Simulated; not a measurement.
**NH3Cl (doublet): B2PLYP, PBE-QIDH, RPA-PBE over a scan of the distance N1–H4 along a hydrogen transfer, cc-pVDZ**

How well do these functionals follow the top wave-function level for NH3Cl (doublet) over a scan of the distance N1–H4 along a hydrogen transfer?

Method: cc-pVDZ, all electrons in the functionals, frozen cores in the correlation of double hybrids and RPA; program: unnamed code, Gaussian basis.

To be run: B2PLYP, PBE-QIDH, RPA-PBE, at 0.942 Å; 1.012 Å; 1.105 Å; 1.197 Å; 1.290 Å; 1.382 Å; 1.474 Å; 1.567 Å; 1.659 Å.

12 further runs of the same task are left out: 1 for a known fault of the program, 1 for a mislabelled method, 6 that didn't finish, 4 set aside as unsound or not needed.

## (1) The geometry

The geometry derives from fragments relaxed apart (PBE0/def2-TZVP) and kept rigid, so it is no stationary point. A hydrogen atom is moved between rigid fragments.

5 atoms, charge 0, spin multiplicity 2.

Atoms are counted from 1 here; the program's logs count them from 0.

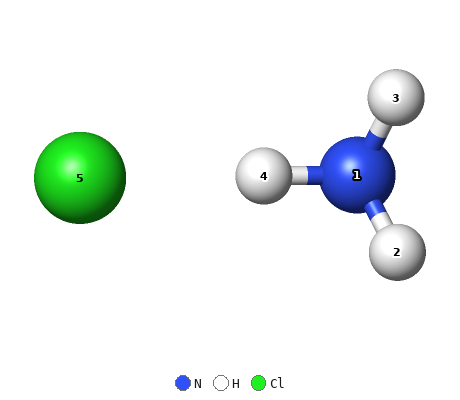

The structure; nitrogen blue, hydrogen white, chlorine green; atoms are numbered from 1 in the order of the file.

Coordinates:

```xyz
5

N    -2.0406   -0.0109   -0.0169
H    -2.3379    0.9570   -0.0169
H    -2.3379   -0.4132    0.8634
H    -1.0282   -0.0109   -0.0169
Cl    0.9684   -0.0109   -0.0169
```

No dispersion term is added.

The geometry shown and the zero of energy belong to the point 1.012 Å. The yardstick, UCCSDT(Q), and other wave-function levels (R restricted, U unrestricted, valence and pair active spaces) come from earlier runs.

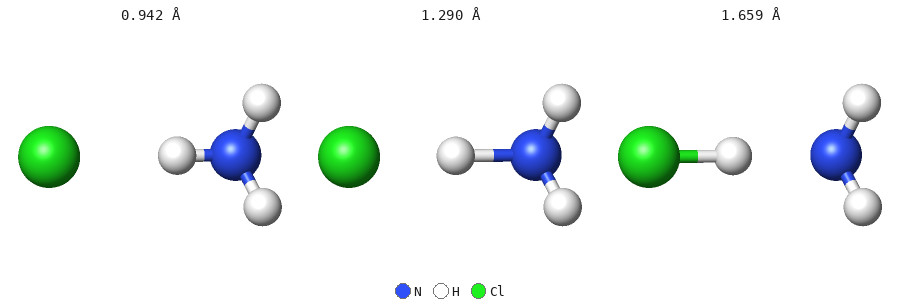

Three points of the scan; sticks are drawn by distance.

## (2) B2PLYP, 0.942 Å

in.yaml reads:

```yaml
crystal:
  periodic: [false, false, false]
  atoms:
    - {symbol: N, position_ang: [-2.039274, -0.010862, -0.016905]}
    - {symbol: H, position_ang: [-2.336554, 0.956972, -0.016905]}
    - {symbol: H, position_ang: [-2.336553, -0.413161, 0.863355]}
    - {symbol: H, position_ang: [-1.097274, -0.010861, -0.016905]}
    - {symbol: Cl, position_ang: [0.969726, -0.010861, -0.016905]}
basis:
  gaussian: {orbitals: cc-pVDZ}
magnetization: {spin_polarized: true, initial_magnetization: 1}
hamiltonian: {xc: {name: B2PLYP}}
correlation: {electrons: outside_noble_gas}
```

Started as:

```console
dft run in.yaml --threads 1 --pin off --events-out ev --progress --plain --max-ram 2393MiB
```

Log, shortened:

```text
Functional definition: B2PLYP
  name "B2PLYP"
  cite "Grimme, J. Chem. Phys. 124, 034108 (2006) doi:10.1063/1.2148954"
  cite "Becke, Phys. Rev. A 38, 3098 (1988) doi:10.1103/PhysRevA.38.3098"
  cite "Lee, Yang & Parr, Phys. Rev. B 37, 785 (1988) doi:10.1103/PhysRevB.37.785"
[...]
458 factors; integrals over basis functions are off by at most 1.1e-3 eV
[...]
mean field -14051.51288540 eV, -516.3835740811 hartree, gradient 2.1e-6 eV, S^2 0.755009; 5 other end points of the search recorded, 0 dependent functions left out
6 core orbitals not correlated: weight in the atoms' cores, before any rotation towards them, 1.000 or more for the frozen orbitals, at most 0.000 for the correlated occupied ones
reference -14051.51300515 eV, -516.3835784818 hartree; 8, 7 occupied and 33, 34 virtual orbitals, 458 factors
second order -9.94441931 eV of doubles, -0.00000000 eV of singles
Total energy: -14054.19799837 eV, -516.4822501625 hartree
```

Run time: 3 s. Hardware: 1 thread of Intel Xeon 6975P-C, shared host.

From the report: ⟨S²⟩ of the determinant 0.755 (pure doublet: 0.75).

## (3) B2PLYP, 1.012 Å

in.yaml reads:

```yaml
crystal:
  periodic: [false, false, false]
  atoms:
    - {symbol: N, position_ang: [-2.040627, -0.010862, -0.016905]}
    - {symbol: H, position_ang: [-2.337907, 0.956972, -0.016905]}
    - {symbol: H, position_ang: [-2.337906, -0.413161, 0.863355]}
    - {symbol: H, position_ang: [-1.028167, -0.010861, -0.016905]}
    - {symbol: Cl, position_ang: [0.968373, -0.010861, -0.016905]}
basis:
  gaussian: {orbitals: cc-pVDZ}
magnetization: {spin_polarized: true, initial_magnetization: 1}
hamiltonian: {xc: {name: B2PLYP}}
correlation: {electrons: outside_noble_gas}
```

Same command.

Log, shortened:

```text
Functional definition: B2PLYP
  name "B2PLYP"
  cite "Grimme, J. Chem. Phys. 124, 034108 (2006) doi:10.1063/1.2148954"
  cite "Becke, Phys. Rev. A 38, 3098 (1988) doi:10.1103/PhysRevA.38.3098"
  cite "Lee, Yang & Parr, Phys. Rev. B 37, 785 (1988) doi:10.1103/PhysRevB.37.785"
[...]
458 factors; integrals over basis functions are off by at most 1.4e-3 eV
[...]
mean field -14051.65409579 eV, -516.3887634672 hartree, gradient 1.3e-6 eV, S^2 0.757185; 5 other end points of the search recorded, 0 dependent functions left out
6 core orbitals not correlated: weight in the atoms' cores, before any rotation towards them, 1.000 or more for the frozen orbitals, at most 0.000 for the correlated occupied ones
reference -14051.65421439 eV, -516.3887678256 hartree; 8, 7 occupied and 33, 34 virtual orbitals, 458 factors
second order -10.11607306 eV of doubles, -0.00000000 eV of singles
Total energy: -14054.38555412 eV, -516.4891427092 hartree
```

It took 2.7 s on 1 thread of Intel Xeon 6975P-C, shared host.

From the report: ⟨S²⟩ of the determinant 0.757 (pure doublet: 0.75).

## (4) B2PLYP, 1.105 Å

in.yaml reads:

```yaml
crystal:
  periodic: [false, false, false]
  atoms:
    - {symbol: N, position_ang: [-2.042404, -0.010862, -0.016905]}
    - {symbol: H, position_ang: [-2.339684, 0.956972, -0.016905]}
    - {symbol: H, position_ang: [-2.339683, -0.413161, 0.863355]}
    - {symbol: H, position_ang: [-0.937404, -0.010861, -0.016905]}
    - {symbol: Cl, position_ang: [0.966596, -0.010861, -0.016905]}
basis:
  gaussian: {orbitals: cc-pVDZ}
magnetization: {spin_polarized: true, initial_magnetization: 1}
hamiltonian: {xc: {name: B2PLYP}}
correlation: {electrons: outside_noble_gas}
```

Same command.

Log, shortened:

```text
Functional definition: B2PLYP
  name "B2PLYP"
  cite "Grimme, J. Chem. Phys. 124, 034108 (2006) doi:10.1063/1.2148954"
  cite "Becke, Phys. Rev. A 38, 3098 (1988) doi:10.1103/PhysRevA.38.3098"
  cite "Lee, Yang & Parr, Phys. Rev. B 37, 785 (1988) doi:10.1103/PhysRevB.37.785"
[...]
459 factors; integrals over basis functions are off by at most 1.6e-3 eV
[...]
mean field -14051.54509006 eV, -516.3847575805 hartree, gradient 1.9e-6 eV, S^2 0.763981; 7 other end points of the search recorded, 0 dependent functions left out
6 core orbitals not correlated: weight in the atoms' cores, before any rotation towards them, 1.000 or more for the frozen orbitals, at most 0.000 for the correlated occupied ones
reference -14051.54520610 eV, -516.3847618449 hartree; 8, 7 occupied and 33, 34 virtual orbitals, 459 factors
second order -10.36730432 eV of doubles, -0.00000000 eV of singles
Total energy: -14054.34437827 eV, -516.4876295247 hartree
```

Wall time 2.6 s (1 thread of Intel Xeon 6975P-C, shared host).

From the report: ⟨S²⟩ of the determinant 0.764 (pure doublet: 0.75).

From 1.012 Å: +0.9 kcal/mol.

## (5) B2PLYP, 1.197 Å

in.yaml reads:

```yaml
crystal:
  periodic: [false, false, false]
  atoms:
    - {symbol: N, position_ang: [-2.044171, -0.010862, -0.016905]}
    - {symbol: H, position_ang: [-2.341451, 0.956972, -0.016905]}
    - {symbol: H, position_ang: [-2.341450, -0.413161, 0.863355]}
    - {symbol: H, position_ang: [-0.847171, -0.010861, -0.016905]}
    - {symbol: Cl, position_ang: [0.964829, -0.010861, -0.016905]}
basis:
  gaussian: {orbitals: cc-pVDZ}
magnetization: {spin_polarized: true, initial_magnetization: 1}
hamiltonian: {xc: {name: B2PLYP}}
correlation: {electrons: outside_noble_gas}
```

Launched as before.

Log, shortened:

```text
Functional definition: B2PLYP
  name "B2PLYP"
  cite "Grimme, J. Chem. Phys. 124, 034108 (2006) doi:10.1063/1.2148954"
  cite "Becke, Phys. Rev. A 38, 3098 (1988) doi:10.1103/PhysRevA.38.3098"
  cite "Lee, Yang & Parr, Phys. Rev. B 37, 785 (1988) doi:10.1103/PhysRevB.37.785"
[...]
462 factors; integrals over basis functions are off by at most 1.1e-3 eV
[...]
mean field -14051.32754877 eV, -516.3767630855 hartree, gradient 6.6e-6 eV, S^2 0.775411; 6 other end points of the search recorded, 0 dependent functions left out
6 core orbitals not correlated: weight in the atoms' cores, before any rotation towards them, 1.000 or more for the frozen orbitals, at most 0.000 for the correlated occupied ones
reference -14051.32766090 eV, -516.3767672063 hartree; 8, 7 occupied and 33, 34 virtual orbitals, 462 factors
second order -10.54469891 eV of doubles, -0.00000000 eV of singles
Total energy: -14054.17472961 eV, -516.4813950513 hartree
```

Run time: 1.7 s. Hardware: 1 thread of Intel Xeon 6975P-C, shared host.

From the report: ⟨S²⟩ of the determinant 0.775 (pure doublet: 0.75).

From 1.012 Å: +4.9 kcal/mol.

## (6) B2PLYP, 1.290 Å

in.yaml reads:

```yaml
crystal:
  periodic: [false, false, false]
  atoms:
    - {symbol: N, position_ang: [-2.045957, -0.010862, -0.016905]}
    - {symbol: H, position_ang: [-2.343237, 0.956972, -0.016905]}
    - {symbol: H, position_ang: [-2.343236, -0.413161, 0.863355]}
    - {symbol: H, position_ang: [-0.755957, -0.010861, -0.016905]}
    - {symbol: Cl, position_ang: [0.963043, -0.010861, -0.016905]}
basis:
  gaussian: {orbitals: cc-pVDZ}
magnetization: {spin_polarized: true, initial_magnetization: 1}
hamiltonian: {xc: {name: B2PLYP}}
correlation: {electrons: outside_noble_gas}
```

Same command.

Log, shortened:

```text
Functional definition: B2PLYP
  name "B2PLYP"
  cite "Grimme, J. Chem. Phys. 124, 034108 (2006) doi:10.1063/1.2148954"
  cite "Becke, Phys. Rev. A 38, 3098 (1988) doi:10.1103/PhysRevA.38.3098"
  cite "Lee, Yang & Parr, Phys. Rev. B 37, 785 (1988) doi:10.1103/PhysRevB.37.785"
[...]
462 factors; integrals over basis functions are off by at most 1.2e-3 eV
[...]
mean field -14051.18685988 eV, -516.3715928641 hartree, gradient 2.9e-6 eV, S^2 0.777996; 6 other end points of the search recorded, 0 dependent functions left out
6 core orbitals not correlated: weight in the atoms' cores, before any rotation towards them, 1.000 or more for the frozen orbitals, at most 0.000 for the correlated occupied ones
reference -14051.18696849 eV, -516.3715968552 hartree; 8, 7 occupied and 33, 34 virtual orbitals, 462 factors
second order -10.47812851 eV of doubles, -0.00000000 eV of singles
Total energy: -14054.01606318 eV, -516.4755641677 hartree
```

Run time: 1.6 s. Hardware: 1 thread of Intel Xeon 6975P-C, shared host.

From the report: ⟨S²⟩ of the determinant 0.778 (pure doublet: 0.75).

From 1.012 Å: +8.5 kcal/mol.

## (7) B2PLYP, 1.382 Å

in.yaml reads:

```yaml
crystal:
  periodic: [false, false, false]
  atoms:
    - {symbol: N, position_ang: [-2.047724, -0.010862, -0.016905]}
    - {symbol: H, position_ang: [-2.345004, 0.956972, -0.016905]}
    - {symbol: H, position_ang: [-2.345003, -0.413161, 0.863355]}
    - {symbol: H, position_ang: [-0.665724, -0.010861, -0.016905]}
    - {symbol: Cl, position_ang: [0.961276, -0.010861, -0.016905]}
basis:
  gaussian: {orbitals: cc-pVDZ}
magnetization: {spin_polarized: true, initial_magnetization: 1}
hamiltonian: {xc: {name: B2PLYP}}
correlation: {electrons: outside_noble_gas}
```

The command is unchanged.

Log, shortened:

```text
Functional definition: B2PLYP
  name "B2PLYP"
  cite "Grimme, J. Chem. Phys. 124, 034108 (2006) doi:10.1063/1.2148954"
  cite "Becke, Phys. Rev. A 38, 3098 (1988) doi:10.1103/PhysRevA.38.3098"
  cite "Lee, Yang & Parr, Phys. Rev. B 37, 785 (1988) doi:10.1103/PhysRevB.37.785"
[...]
464 factors; integrals over basis functions are off by at most 1.1e-3 eV
[...]
mean field -14051.20105563 eV, -516.3721145481 hartree, gradient 1.6e-6 eV, S^2 0.768110; 2 other end points of the search recorded, 0 dependent functions left out
6 core orbitals not correlated: weight in the atoms' cores, before any rotation towards them, 1.000 or more for the frozen orbitals, at most 0.000 for the correlated occupied ones
reference -14051.20116333 eV, -516.3721185063 hartree; 8, 7 occupied and 33, 34 virtual orbitals, 464 factors
second order -10.25928466 eV of doubles, -0.00000000 eV of singles
Total energy: -14053.97117019 eV, -516.4739143807 hartree
```

It took 1.1 s on 1 thread of Intel Xeon 6975P-C, shared host.

From the report: ⟨S²⟩ of the determinant 0.768 (pure doublet: 0.75).

From 1.012 Å: +9.6 kcal/mol.

## (8) B2PLYP, 1.474 Å

in.yaml reads:

```yaml
crystal:
  periodic: [false, false, false]
  atoms:
    - {symbol: N, position_ang: [-2.049491, -0.010862, -0.016905]}
    - {symbol: H, position_ang: [-2.346771, 0.956972, -0.016905]}
    - {symbol: H, position_ang: [-2.346770, -0.413161, 0.863355]}
    - {symbol: H, position_ang: [-0.575491, -0.010861, -0.016905]}
    - {symbol: Cl, position_ang: [0.959509, -0.010861, -0.016905]}
basis:
  gaussian: {orbitals: cc-pVDZ}
magnetization: {spin_polarized: true, initial_magnetization: 1}
hamiltonian: {xc: {name: B2PLYP}}
correlation: {electrons: outside_noble_gas}
```

Launched as before.

Log, shortened:

```text
Functional definition: B2PLYP
  name "B2PLYP"
  cite "Grimme, J. Chem. Phys. 124, 034108 (2006) doi:10.1063/1.2148954"
  cite "Becke, Phys. Rev. A 38, 3098 (1988) doi:10.1103/PhysRevA.38.3098"
  cite "Lee, Yang & Parr, Phys. Rev. B 37, 785 (1988) doi:10.1103/PhysRevB.37.785"
[...]
463 factors; integrals over basis functions are off by at most 1.4e-3 eV
[...]
mean field -14051.32677587 eV, -516.3767346817 hartree, gradient 8.3e-6 eV, S^2 0.760254; 0 other end points of the search recorded, 0 dependent functions left out
6 core orbitals not correlated: weight in the atoms' cores, before any rotation towards them, 1.000 or more for the frozen orbitals, at most 0.000 for the correlated occupied ones
reference -14051.32688462 eV, -516.3767386782 hartree; 8, 7 occupied and 33, 34 virtual orbitals, 463 factors
second order -10.06822644 eV of doubles, -0.00000000 eV of singles
Total energy: -14054.04530576 eV, -516.4766388125 hartree
```

Run time: 0.93 s. Hardware: 1 thread of Intel Xeon 6975P-C, shared host.

From the report: ⟨S²⟩ of the determinant 0.760 (pure doublet: 0.75).

From 1.012 Å: +7.8 kcal/mol.

## (9) B2PLYP, 1.567 Å

in.yaml reads:

```yaml
crystal:
  periodic: [false, false, false]
  atoms:
    - {symbol: N, position_ang: [-2.051277, -0.010862, -0.016905]}
    - {symbol: H, position_ang: [-2.348557, 0.956972, -0.016905]}
    - {symbol: H, position_ang: [-2.348556, -0.413161, 0.863355]}
    - {symbol: H, position_ang: [-0.484277, -0.010861, -0.016905]}
    - {symbol: Cl, position_ang: [0.957723, -0.010861, -0.016905]}
basis:
  gaussian: {orbitals: cc-pVDZ}
magnetization: {spin_polarized: true, initial_magnetization: 1}
hamiltonian: {xc: {name: B2PLYP}}
correlation: {electrons: outside_noble_gas}
```

Launched as before.

Log, shortened:

```text
Functional definition: B2PLYP
  name "B2PLYP"
  cite "Grimme, J. Chem. Phys. 124, 034108 (2006) doi:10.1063/1.2148954"
  cite "Becke, Phys. Rev. A 38, 3098 (1988) doi:10.1103/PhysRevA.38.3098"
  cite "Lee, Yang & Parr, Phys. Rev. B 37, 785 (1988) doi:10.1103/PhysRevB.37.785"
[...]
464 factors; integrals over basis functions are off by at most 1.2e-3 eV
[...]
mean field -14051.49326490 eV, -516.3828530409 hartree, gradient 2.8e-6 eV, S^2 0.756523; 0 other end points of the search recorded, 0 dependent functions left out
6 core orbitals not correlated: weight in the atoms' cores, before any rotation towards them, 1.000 or more for the frozen orbitals, at most 0.000 for the correlated occupied ones
reference -14051.49337540 eV, -516.3828571017 hartree; 8, 7 occupied and 33, 34 virtual orbitals, 464 factors
second order -9.91972562 eV of doubles, -0.00000000 eV of singles
Total energy: -14054.17170132 eV, -516.4812837637 hartree
```

It took 0.99 s on 1 thread of Intel Xeon 6975P-C, shared host.

From the report: ⟨S²⟩ of the determinant 0.757 (pure doublet: 0.75).

From 1.012 Å: +4.9 kcal/mol.

## (10) B2PLYP, 1.659 Å

in.yaml reads:

```yaml
crystal:
  periodic: [false, false, false]
  atoms:
    - {symbol: N, position_ang: [-2.053044, -0.010862, -0.016905]}
    - {symbol: H, position_ang: [-2.350324, 0.956972, -0.016905]}
    - {symbol: H, position_ang: [-2.350323, -0.413161, 0.863355]}
    - {symbol: H, position_ang: [-0.394044, -0.010861, -0.016905]}
    - {symbol: Cl, position_ang: [0.955956, -0.010861, -0.016905]}
basis:
  gaussian: {orbitals: cc-pVDZ}
magnetization: {spin_polarized: true, initial_magnetization: 1}
hamiltonian: {xc: {name: B2PLYP}}
correlation: {electrons: outside_noble_gas}
```

Launched as before.

Log, shortened:

```text
Functional definition: B2PLYP
  name "B2PLYP"
  cite "Grimme, J. Chem. Phys. 124, 034108 (2006) doi:10.1063/1.2148954"
  cite "Becke, Phys. Rev. A 38, 3098 (1988) doi:10.1103/PhysRevA.38.3098"
  cite "Lee, Yang & Parr, Phys. Rev. B 37, 785 (1988) doi:10.1103/PhysRevB.37.785"
[...]
464 factors; integrals over basis functions are off by at most 1.6e-3 eV
[...]
mean field -14051.61438391 eV, -516.3873040825 hartree, gradient 7.3e-6 eV, S^2 0.755009; 0 other end points of the search recorded, 0 dependent functions left out
6 core orbitals not correlated: weight in the atoms' cores, before any rotation towards them, 1.000 or more for the frozen orbitals, at most 0.000 for the correlated occupied ones
reference -14051.61449617 eV, -516.3873082078 hartree; 8, 7 occupied and 33, 34 virtual orbitals, 464 factors
second order -9.79762473 eV of doubles, -0.00000000 eV of singles
Total energy: -14054.25985485 eV, -516.4845233461 hartree
```

Wall time 0.9 s (1 thread of Intel Xeon 6975P-C, shared host).

From the report: ⟨S²⟩ of the determinant 0.755 (pure doublet: 0.75).

From 1.012 Å: +2.9 kcal/mol.

[end of part 1 of 3]
